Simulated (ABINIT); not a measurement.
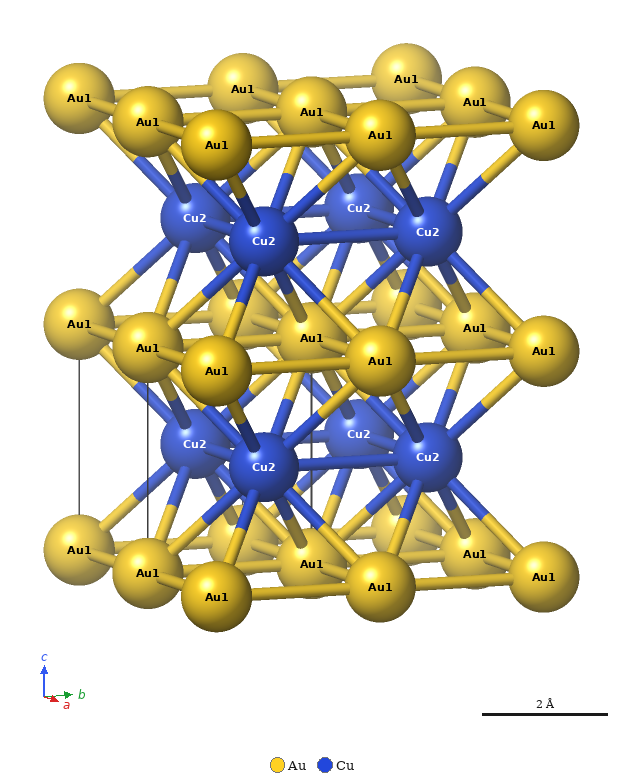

**Figure 1.** The structure (ball-and-stick view of the cell of the calculation, repeated 2 × 2 × 2, seen slightly off an axis; atoms are numbered from 1 in the order of the input). An atom can appear more than once, as a periodic image.

## Run report: CuAu, phonon calculation (part 1 of 2)

- system: CuAu (P4/mmm, 2 atoms in the cell)
- method: Kohn-Sham DFT of a periodic cell, PBE, unnamed-code PAW PBE default generated set, frozen core, no spin polarisation (ABINIT 10.8.3)

The structure derives from an entry of the Crystallography Open Database.

**The input**
```
ndtset 2

pp_dirpath "./"
pseudos "Au.GGA_PBE-dft.xml, Cu.GGA_PBE-dft.xml"

acell 2.85549855 2.85549855 3.67245462 Angstrom
rprim
     1.0000000000     0.0000000000     0.0000000000
     0.0000000000     1.0000000000     0.0000000000
     0.0000000000     0.0000000000     1.0000000000
ntypat 2
znucl 79 29
natom 2
typat 1 2
chkprim 0
chksymtnons 0
tolsym 1.0e-6
xred
            0.0            0.0            0.0
            1/2            1/2            1/2

ecut 15.4
pawecutdg 30.8
pawxcdev 0
ecutsm 0.5

ngkpt 12 12 8
nshiftk 1
shiftk 0.0 0.0 0.0

ixc 11

nband 27
occopt 3
tsmear 0.1 eV

nstep 80

prteig 0
prtebands 0
prtwf 0
prtden 0
prtpot 0

kptopt1 1
tolvrs1 1.0e-11
prtwf1 1
tolwfr1 1.0e-14
nbdbuf1 4
nline1 6

rfphon2 1
rfatpol2 1 2
rfdir2 1 1 1
getwfk2 1
kptopt2 2
nqpt2 1
qpt2 0.0 0.0 0.0
tolvrs2 1.0e-8
```

**File mrgddb.in**
```
merged_DDB
CuAu
2
runo_DS1_DDB
runo_DS2_DDB
```

**File anaddb.abi**
```
ddb_filepath "merged_DDB"
output_file "anaddb.abo"
outdata_prefix "ana"
asr 1
chneut 0
dipdip 0
dieflag 0
enunit 0
eivec 1
nph1l 1
qph1l 0.0 0.0 0.0 1.0
```

Run as:
```bash
abinit run.abi > log 2>&1
mrgddb < mrgddb.in > mrgddb.log 2>&1
anaddb anaddb.abi > anaddb.log 2>&1
```

**Log**
```
.Version 10.8.3 of ABINIT
 DATASET    1 : space group P4/m m m (#123); Bravais tP (primitive tetrag.)
================================================================================
 Values of the parameters that define the memory need for DATASET  1.
     intxc =       0    ionmov =       0      iscf =      17    lmnmax =      31
     lnmax =       9     mgfft =      27  mpssoang =       4    mqgrid =    3001
     natom =       2  nloc_mem =       2    nspden =       1   nspinor =       1
    nsppol =       1      nsym =      16    n1xccc =       1    ntypat =       2
    occopt =       3   xclevel =       2
       mpw =         596          nfft =       10800          nkpt =         140
 PAW method is used; the additional fine FFT grid is defined by:
   mgfftf=        36    nfftf =     32400
================================================================================
================================================================================

 DATASET    2 : space group P4/m m m (#123); Bravais tP (primitive tetrag.)
================================================================================
 Values of the parameters that define the memory need for DATASET  2 (RF).
     intxc =       0      iscf =       7    lmnmax =      31     lnmax =       9
     mgfft =      27  mpssoang =       4    mqgrid =    3001     natom =       2
  nloc_mem =       2    nspden =       1   nspinor =       1    nsppol =       1
      nsym =      16    n1xccc =       1    ntypat =       2    occopt =       3
   xclevel =       2
      nfft =       10800          nkpt =         580
================================================================================
================================================================================

--------------------------------------------------------------------------------
------------- Echo of variables that govern the present computation ------------
--------------------------------------------------------------------------------
 -outvars: echo values of preprocessed input variables --------
            acell      5.3961102124E+00  5.3961102124E+00  6.9399334416E+00 Bohr
              amu      1.96966540E+02  6.35460000E+01
          chkprim           0
      chksymtnons           0
             ecut      1.54000000E+01 Hartree
           ecutsm      5.00000000E-01 Hartree
           getwfk1          0
           getwfk2          1
             iscf1         17
             iscf2          7
                       outvar_i_n : Printing only first  50 k-points.
              ixc          11
           jdtset        1    2
                       outvar_i_n : Printing only first  50 k-points.
           kptopt1          1
           kptopt2          2
         kptrlatt       12    0    0      0   12    0      0    0    8
          kptrlen      5.55194675E+01
            natom           2
            nband1         27
            nband2         27
           nbdbuf1          4
           nbdbuf2          2
           ndtset           2
            ngfft          20      20      27
          ngfftdg          30      30      36
             nkpt1        140
             nkpt2        580
            nline1          6
            nline2          4
             nqpt1          0
             nqpt2          1
            nstep          80
             nsym          16
           ntypat           2
                       prtocc : prtvol=0, do not print more k-points.
                       prtocc : prtvol=0, do not print more k-points.
           occopt           3
        optdriver1          0
        optdriver2          1
        pawecutdg      3.08000000E+01 Hartree
         pawxcdev           0
           prtden           0
        prtebands           0
           prteig           0
            prtwf1          1
            prtwf2          0
           rfphon1          0
           rfphon2          1
          spgroup         123
           tolsym      1.00000000E-06
           tolvrs1     1.00000000E-11
           tolvrs2     1.00000000E-08
           tolwfr1     1.00000000E-14
           tolwfr2     0.00000000E+00
           tsmear      3.67493222E-03 Hartree
            typat      1  2
           useylm           1
                       outvars : Printing only first  50 k-points.
           xangst      0.0000000000E+00  0.0000000000E+00  0.0000000000E+00
                       1.4277492750E+00  1.4277492750E+00  1.8362273100E+00
            xcart      0.0000000000E+00  0.0000000000E+00  0.0000000000E+00
                       2.6980551062E+00  2.6980551062E+00  3.4699667208E+00
             xred      0.0000000000E+00  0.0000000000E+00  0.0000000000E+00
                       5.0000000000E-01  5.0000000000E-01  5.0000000000E-01
            znucl       79.00000   29.00000

================================================================================

 chkinp: Checking input parameters for consistency, jdtset=   1.

 chkinp: Checking input parameters for consistency, jdtset=   2.

================================================================================
== DATASET  1 ==================================================================

--- !DatasetInfo
iteration_state: {dtset: 1, }
dimensions: {natom: 2, nkpt: 140, mband: 27, nsppol: 1, nspinor: 1, nspden: 1, mpw: 596, }
cutoff_energies: {ecut:  15.4, pawecutdg:  30.8, }
electrons: {nelect:   3.80000000E+01, charge:   0.00000000E+00, occopt:   3.00000000E+00, tsmear:   3.67493222E-03, }
meta: {optdriver: 0, ionmov: 0, optcell: 0, iscf: 17, paral_kgb: 0, }
...

 Exchange-correlation functional for the present dataset will be:
  GGA: Perdew-Burke-Ernzerhof functional - ixc=11
  J.P.Perdew, K.Burke, M.Ernzerhof, PRL 77, 3865 (1996)

 Real(R)+Recip(G) space primitive vectors, cartesian coordinates (Bohr,Bohr^-1):
 R(1)=  5.3961102  0.0000000  0.0000000  G(1)=  0.1853187  0.0000000  0.0000000
 R(2)=  0.0000000  5.3961102  0.0000000  G(2)=  0.0000000  0.1853187  0.0000000
 R(3)=  0.0000000  0.0000000  6.9399334  G(3)=  0.0000000  0.0000000  0.1440936
 Unit cell volume ucvol=  2.0207702E+02 bohr^3
 Angles (23,13,12)=  9.00000000E+01  9.00000000E+01  9.00000000E+01 degrees

 Coarse grid specifications (used for wave-functions):

 getcut: wavevector=  0.0000  0.0000  0.0000  ngfft=  20  20  27
         ecut(hartree)=     15.400   => boxcut(ratio)=   2.09809

 Fine grid specifications (used for densities):

 getcut: wavevector=  0.0000  0.0000  0.0000  ngfft=  30  30  36
         ecut(hartree)=     30.800   => boxcut(ratio)=   2.07638

--- Pseudopotential description ------------------------------------------------
- pspini: atom type   1  psp file is ./Au.GGA_PBE-dft.xml
 Pseudopotential format is: paw10
 basis_size (lnmax)=  8 (lmn_size= 26), orbitals=   0   0   0   1   1   2   2   3
 Spheres core radius: rc_sph= 2.63805767
 Shapefunction is NUMERIC type: directly read from atomic data file
 Radius for shape functions =  2.63805767
 Compensation charge density is not taken into account in XC energy/potential

- pspini: atom type   2  psp file is ./Cu.GGA_PBE-dft.xml
 Pseudopotential format is: paw10
 basis_size (lnmax)=  9 (lmn_size= 31), orbitals=   0   0   0   1   1   2   2   2   3
 Spheres core radius: rc_sph= 2.63805767
 Shapefunction is NUMERIC type: directly read from atomic data file
 Radius for shape functions =  2.63805767
 Compensation charge density is not taken into account in XC energy/potential

   2.80791028E+03                                ecore*ucvol(ha*bohr**3)
--------------------------------------------------------------------------------

================================================================================

--- !BeginCycle
iteration_state: {dtset: 1, }
solver: {iscf: 17, nstep: 80, nline: 6, wfoptalg: 10, }
tolerances: {tolwfr: 1.00E-14, tolvrs: 1.00E-11, }
...

     iter   Etot(hartree)      deltaE(h)  residm     nres2
 ETOT  1  -334.02638297149    -3.340E+02 8.139E+00 1.973E+01
 ETOT  2  -335.72813201872    -1.702E+00 1.564E-03 2.373E+01
 ETOT  3  -335.67665336062     5.148E-02 2.928E-02 3.642E+00
 ETOT  4  -335.66931339335     7.340E-03 3.837E-03 1.999E-01
 ETOT  5  -335.66962516472    -3.118E-04 1.143E-05 2.141E-02
 ETOT  6  -335.66970241227    -7.725E-05 2.949E-05 5.150E-02
 ETOT  7  -335.66959664614     1.058E-04 4.003E-05 5.804E-04
 ETOT  8  -335.66959849830    -1.852E-06 1.144E-07 2.873E-04
 ETOT  9  -335.66959819558     3.027E-07 2.051E-07 9.781E-07
 ETOT 10  -335.66959823322    -3.763E-08 6.326E-09 1.759E-06
 ETOT 11  -335.66959822851     4.705E-09 3.794E-09 7.825E-06
 ETOT 12  -335.66959820910     1.941E-08 7.785E-09 6.509E-08
 ETOT 13  -335.66959820915    -4.616E-11 7.872E-11 3.367E-09
 ETOT 14  -335.66959820916    -1.387E-11 3.906E-13 2.389E-10
 ETOT 15  -335.66959820916     1.307E-12 2.574E-12 9.945E-10
 ETOT 16  -335.66959820916     2.103E-12 1.313E-12 5.620E-11
 ETOT 17  -335.66959820916    -1.364E-12 1.003E-14 1.221E-12
 ETOT 18  -335.66959820916     1.307E-12 9.998E-15 8.808E-13

 At SCF step   18  max residual=  1.00E-14 < tolwfr=  1.00E-14 AND nres2   =  8.81E-13 < tolvrs=  1.00E-11 =>converged.

 Cartesian components of stress tensor (hartree/bohr^3)
  sigma(1 1)= -2.12068659E-05  sigma(3 2)=  0.00000000E+00
  sigma(2 2)= -2.12068659E-05  sigma(3 1)=  0.00000000E+00
  sigma(3 3)= -1.30561085E-06  sigma(2 1)=  0.00000000E+00

--- !ResultsGS
iteration_state: {dtset: 1, }
comment   : Summary of ground state results
lattice_vectors:
- [  5.3961102,   0.0000000,   0.0000000, ]
- [  0.0000000,   5.3961102,   0.0000000, ]
- [  0.0000000,   0.0000000,   6.9399334, ]
lattice_lengths: [   5.39611,    5.39611,    6.93993, ]
lattice_angles: [ 90.000,  90.000,  90.000, ] # degrees, (23, 13, 12)
lattice_volume:   2.0207702E+02
convergence: {deltae:  1.307E-12, res2:  8.808E-13, residm:  9.998E-15, diffor: null, }
etotal    :  -3.35669598E+02
entropy   :   0.00000000E+00
fermie    :   3.06155583E-01
cartesian_stress_tensor: # hartree/bohr^3
- [ -2.12068659E-05,   0.00000000E+00,   0.00000000E+00, ]
- [  0.00000000E+00,  -2.12068659E-05,   0.00000000E+00, ]
- [  0.00000000E+00,   0.00000000E+00,  -1.30561085E-06, ]
pressure_GPa:   4.2876E-01
xred      :
- [  0.0000E+00,   0.0000E+00,   0.0000E+00, Au]
- [  5.0000E-01,   5.0000E-01,   5.0000E-01, Cu]
cartesian_forces: # hartree/bohr
- [ -0.00000000E+00,  -0.00000000E+00,  -0.00000000E+00, ]
- [ -0.00000000E+00,  -0.00000000E+00,  -0.00000000E+00, ]
force_length_stats: {min:   0.00000000E+00, max:   0.00000000E+00, mean:   0.00000000E+00, }
...

 Integrated electronic density in atomic spheres:
 ------------------------------------------------
 Atom  Sphere_radius  Integrated_density
    1        2.63806         17.92540410
    2        2.63806         18.73736323

================================================================================

 ----iterations are completed or convergence reached----

 Mean square residual over all n,k,spin=   43.199E-16; max=  99.978E-16
 reduced coordinates (array xred) for    2 atoms
       0.000000000000      0.000000000000      0.000000000000
       0.500000000000      0.500000000000      0.500000000000
 rms dE/dt=  0.0000E+00; max dE/dt=  0.0000E+00; dE/dt below (all hartree)
    1       0.000000000000      0.000000000000      0.000000000000
    2       0.000000000000      0.000000000000      0.000000000000

 cartesian coordinates (angstrom) at end:
    1      0.00000000000000     0.00000000000000     0.00000000000000
    2      1.42774927500000     1.42774927500000     1.83622731000000

 cartesian forces (hartree/bohr) at end:
    1     -0.00000000000000    -0.00000000000000    -0.00000000000000
    2     -0.00000000000000    -0.00000000000000    -0.00000000000000
 frms,max,avg= 0.0000000E+00 0.0000000E+00   0.000E+00  0.000E+00  0.000E+00 h/b

 cartesian forces (eV/Angstrom) at end:
    1     -0.00000000000000    -0.00000000000000    -0.00000000000000
    2     -0.00000000000000    -0.00000000000000    -0.00000000000000
 frms,max,avg= 0.0000000E+00 0.0000000E+00   0.000E+00  0.000E+00  0.000E+00 e/A
 length scales=  5.396110212427  5.396110212427  6.939933441625 bohr
              =  2.855498550000  2.855498550000  3.672454620000 angstroms
 Fermi (or HOMO) energy (hartree) =   0.30616   Average Vxc (hartree)=  -0.45447
 Eigenvalues (hartree) for nkpt= 140  k points:
 kpt#   1, nband= 27, wtk=  0.00087, kpt=  0.0000  0.0000  0.0000 (reduced coord)
  -3.81732   -3.57867   -2.25153   -2.25096   -2.25096   -1.79361   -1.79178   -1.79178
  -0.04366    0.07353    0.07840    0.16065    0.16065    0.19635    0.20747    0.23098
   0.24586    0.25349    0.25349    0.39395    0.60435    0.66101    0.66101    0.90252
   0.90462    0.94439    1.05494
      occupation numbers for kpt#   1
   2.00000    2.00000    2.00000    2.00000    2.00000    2.00000    2.00000    2.00000
   2.00000    2.00000    2.00000    2.00000    2.00000    2.00000    2.00000    2.00000
   2.00000    2.00000    2.00000    0.00000    0.00000    0.00000    0.00000    0.00000
   0.00000    0.00000    0.00000
 prteigrs : prtvol=0 or 1, do not print more k-points.
```
